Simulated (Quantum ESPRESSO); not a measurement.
# V3Au: magnetism against volume, part 2 of 2

Aim: follow moments and order energies of V3Au with volume.

Quantum ESPRESSO 7.5; PBE; plane waves with GBRV 1.5 PBE potentials, no spin-orbit coupling.

So far, absolute magnetization (μB): step 5 (volume 1.1, ferro +++) 1.31.

### Step 6. What a mistake does

One input was spoiled on purpose, to see how the program answers.

File pw.in:

```
&CONTROL
  calculation = 'scf'
  prefix = 'pwscf'
  outdir = './tmp'
  pseudo_dir = './pseudo'
  disk_io = 'nowf'
  tprnfor = .true.
  tstress = .true.
/
&SYSTEM
  ibrav = 0
  nat = 4
  ntyp = 2
  ecutwfc = 40
  ecutrho = 280
  nbnd = 36
  occupations = 'smearing'
  smearing = 'fd'
  degauss = 0.5
  nspin = 2
  starting_magnetization(1) = 0.1154
  starting_magnetization(2) = 0
/
&ELECTRONS
  conv_thr = 8d-09
  electron_maxstep = 60
  mixing_beta = 0.3
/
ATOMIC_SPECIES
V      50.9415 v_pbe_v1.4.uspp.F.UPF
Au    196.9666 au_pbe_v1.uspp.F.UPF
CELL_PARAMETERS angstrom
   3.9640000000    0.0000000000    0.0000000000
   0.0000000000    3.9640000000    0.0000000000
   0.0000000000    0.0000000000    3.9640000000
ATOMIC_POSITIONS crystal
V       0.0000000000    0.5000000000    0.5000000000
V       0.5000000000    0.0000000000    0.5000000000
V       0.5000000000    0.5000000000    0.0000000000
Au      0.0000000000    0.0000000000    0.0000000000
K_POINTS automatic
8 8 8 0 0 0
```

On the command line:

```sh
$ OMP_NUM_THREADS=1 mpirun -n 2 pw.x -nk 2 -in pw.in > pw.out
```

Log:

```text
[banner, memory and clock lines left out]
Program PWSCF v.7.5 starts

     Message from routine setup:
     using ibrav=0 with symmetry is DISCOURAGED, use correct ibrav instead

     bravais-lattice index     =            0
     lattice parameter (alat)  =       7.4909  a.u.
     unit-cell volume          =     420.3369 (a.u.)^3
     number of atoms/cell      =            4
     number of atomic types    =            2
     number of electrons       =        50.00
     number of Kohn-Sham states=           36
     kinetic-energy cutoff     =      40.0000  Ry
     charge density cutoff     =     280.0000  Ry
     scf convergence threshold =      8.0E-09
     mixing beta               =       0.3000
     number of iterations used =            8  plain     mixing
     Exchange-correlation= SLA  PW   PBE  PBE
                           (   1   4   3   4   0   0   0)

     [... lines left out ...]
     PseudoPot. # 1 for V  read from file:
     v_pbe_v1.4.uspp.F.UPF
     Pseudo is Ultrasoft + core correction, Zval = 13.0

     PseudoPot. # 2 for Au read from file:
     au_pbe_v1.uspp.F.UPF
     Pseudo is Ultrasoft + core correction, Zval = 11.0

     atomic species   valence    mass     pseudopotential
     V                13.00    50.94150     V ( 1.00)
     Au               11.00   196.96660     Au( 1.00)

     Starting magnetic structure
     atomic species   magnetization
     V               0.115
     Au              0.000

     48 Sym. Ops., with inversion, found

   Cartesian axes

     site n.     atom                  positions (alat units)
         1        V      tau(   1) = (   0.0000000   0.5000000   0.5000000  )
         2        V      tau(   2) = (   0.5000000   0.0000000   0.5000000  )
         3        V      tau(   3) = (   0.5000000   0.5000000   0.0000000  )
         4        Au     tau(   4) = (   0.0000000   0.0000000   0.0000000  )

     number of k points=    35  Fermi-Dirac smearing, width (Ry)=  0.5000

     Dense  grid:    33131 G-vectors     FFT dimensions: (  40,  40,  40)

     Smooth grid:    14363 G-vectors     FFT dimensions: (  32,  32,  32)

     Check: negative core charge=   -0.000002
     Generating pointlists ...
     new r_m :   0.2917 (alat units)  2.1849 (a.u.) for type    1
     new r_m :   0.2917 (alat units)  2.1849 (a.u.) for type    2

     Initial potential from superposition of free atoms

     starting charge      49.9962, renormalised to      50.0000

     negative rho (up, down):  2.410E-03 1.910E-03
     Starting wfcs are   39 randomized atomic wfcs

     Self-consistent Calculation

     iteration #  1     ecut=    40.00 Ry     beta= 0.30
     Davidson diagonalization with overlap
     ethr =  1.00E-02,  avg # of iterations =  3.6

     negative rho (up, down):  1.706E-03 1.546E-03

     total energy              =    -559.51266334 Ry
     estimated scf accuracy    <       8.18923489 Ry

     total magnetization       =     0.71 Bohr mag/cell
     absolute magnetization    =     0.75 Bohr mag/cell

     [... further iterations left out ...]

     iteration # 15     ecut=    40.00 Ry     beta= 0.30
     Davidson diagonalization with overlap
     ethr =  3.37E-11,  avg # of iterations =  2.2

     negative rho (up, down):  1.833E-03 1.833E-03

     Magnetic moment per site  (integrated on atomic sphere of radius R)
     atom   1 (R=0.292)  charge= 11.8989  magn=  0.0000
     atom   2 (R=0.292)  charge= 11.8989  magn=  0.0000
     atom   3 (R=0.292)  charge= 11.8989  magn=  0.0000
     atom   4 (R=0.292)  charge=  8.7041  magn=  0.0000

     End of self-consistent calculation

     [... lines left out ...]
     the Fermi energy is    16.7472 ev

!    total energy              =    -562.02432396 Ry
     estimated scf accuracy    <          3.7E-10 Ry
     smearing contrib. (-TS)   =     -15.27634970 Ry
     internal energy E=F+TS    =    -546.74797426 Ry

     The total energy is F=E-TS. E is the sum of the following terms:
     one-electron contribution =    -152.19273853 Ry
     hartree contribution      =     110.42360067 Ry
     xc contribution           =    -121.53853466 Ry
     ewald contribution        =    -383.44030175 Ry

     total magnetization       =    -0.00 Bohr mag/cell
     absolute magnetization    =     0.00 Bohr mag/cell

     convergence has been achieved in  15 iterations

     negative rho (up, down):  1.833E-03 1.833E-03

     Forces acting on atoms (cartesian axes, Ry/au):

     atom    1 type  1   force =     0.00000000    0.00000000    0.00000000
     atom    2 type  1   force =     0.00000000    0.00000000    0.00000000
     atom    3 type  1   force =     0.00000000    0.00000000    0.00000000
     atom    4 type  2   force =     0.00000000    0.00000000    0.00000000

     Total force =     0.000000     Total SCF correction =     0.000000

     Computing stress (Cartesian axis) and pressure

     negative rho (up, down):  1.833E-03 1.833E-03
          total   stress  (Ry/bohr**3)                   (kbar)     P=      858.30
   0.00583461   0.00000000   0.00000000          858.30        0.00        0.00
   0.00000000   0.00583461   0.00000000            0.00      858.30        0.00
   0.00000000   0.00000000   0.00583461            0.00        0.00      858.30
```

Elapsed: 64 s, on 2 MPI ranks of Arm Neoverse V1, shared host; peak memory 0.39 GiB; 2.1 min of CPU time.

The run converged, but its input is faulty, so its numbers are not to be trusted.

The fault in the input: a smearing width of 0.5 Ry, which is 6.8 eV.

### Step 7. Trends

The runs not shown differ from these in the moved quantity alone.

Weakly magnetic means a largest site moment between 0.06 and 0.15 μB, which need not be converged. Ferrimagnetic means that a moment over 0.15 μB on a transition or rare-earth metal, induced ones included, opposes the net moment. States, by row:

```csv
volume,ferro +++,ferri ++-,no spin polarisation
0.94,non-magnetic,non-magnetic,non-magnetic
0.97,non-magnetic,non-magnetic,non-magnetic
1,non-magnetic,non-magnetic,non-magnetic
1.03,non-magnetic,non-magnetic,non-magnetic
1.06,weakly magnetic,ferrimagnetic,non-magnetic
1.1,ferromagnetic,ferrimagnetic,non-magnetic
```

Table of largest site moment by volume:

```csv
volume (factor),ferro +++ (μB),ferri ++- (μB)
0.9400,5.3e-4,0.00220
0.9700,3.1e-4,0.00295
1.0000,5.9e-4,0.0108
1.0300,0.00393,0.0251
1.0600,0.0921,0.867
1.1000,0.382,1.26
```

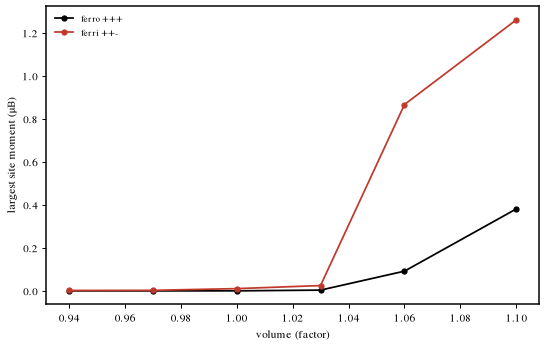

Largest site moment, plotted against volume.

The energy less that of the parallel start by volume; values in meV a seeded atom:

```csv
volume (factor),ferri ++-,no spin polarisation
0.9400,1.7e-4,-0.0297
0.9700,2.0e-4,-0.0297
1.0000,5.8e-4,-0.0298
1.0300,1.7e-4,-0.0300
1.0600,-2.70,-0.0341
1.1000,-14.8,0.803
```

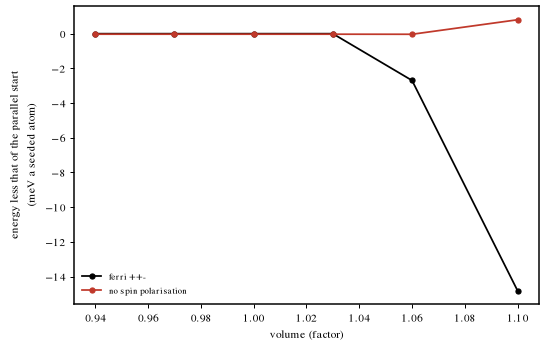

Energy less that of the parallel start, plotted against volume.

Table of energy over the lowest by volume; values in meV an atom:

```csv
volume (factor),ferro +++,ferri ++-,no spin polarisation
0.9400,0.0222,0.0224,0
0.9700,11.8,11.8,11.7
1.0000,37.4,37.4,37.4
1.0300,74.7,74.7,74.6
1.0600,122,120,122
1.1000,196,185,196
```

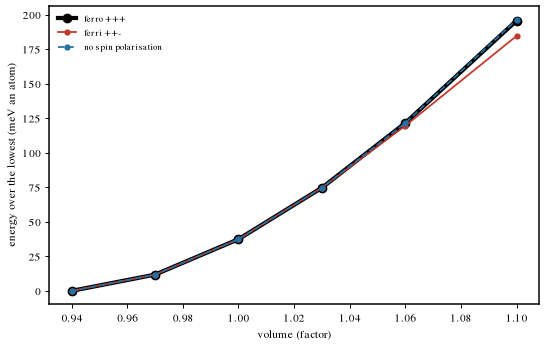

Energy over the lowest against volume.

### Step 8. Summary of results

```yaml
moment_parallel_start: 3.1e-4 to 0.382 μB
states_met_from_these_starts: ferrimagnetic, ferromagnetic, non-magnetic and weakly magnetic
```

The parallel start holds a moment of 0.15 μB or more only at 1.1. Some or all runs of the second start lost their moments or typed signs, and their energies are those of the state reached. The largest moment of the start ferri ++- lies between 0.00220 and 1.26 μB. Energies are free energies at an electronic temperature of 1580 K, which lowers moments and differences where the moments are itinerant.

[Logs and program files are shortened in this print: banners, set-up blocks, solver, clock and traceback lines can be left out without a mark of their own.]

[Logs are printed without paths, hosts, clocks, repeated set-up lines and the standing remarks that a program may print on its own settings, such as how far it seeks lower states.]

[Hosts, paths, dates, database ids (printed as entryN), source tags and the programs' standing remarks are cut or masked in the printed files.]

[Where a cell is said to come from a database of computed structures, the database is the Materials Project.]
